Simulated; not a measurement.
# Vibrational modes of NaCuO₂

NaCuO₂, monoclinic, space group C2/m (No. 12); a = 6.486 Å, b = 2.736 Å, c = 6.058 Å and β = 120.7°. The arrows show how the atoms move in two of the vibrations at the zone centre; half a period later all arrows turn round. Modes computed with PBEsol by linear response, at the computed lattice constants.

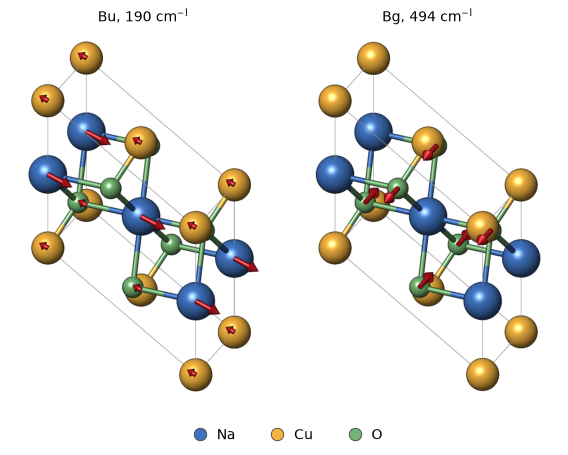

- The Bu mode at 190 cm⁻¹: Na has 73 % of the kinetic energy. It absorbs infrared light.
- The Bg mode at 494 cm⁻¹: the Na atom and the Cu atom stay at rest and the O atoms move. It absorbs no infrared light.

The run (DFPT phonons, PBEsol, NaCuO2, 4 atoms, k-mesh 14×14×8, cutoff 420 eV) took 13 min on 2 threads of Intel Xeon Platinum 8259CL at 2.50GHz (Skylake/Cascade Lake), shared host.
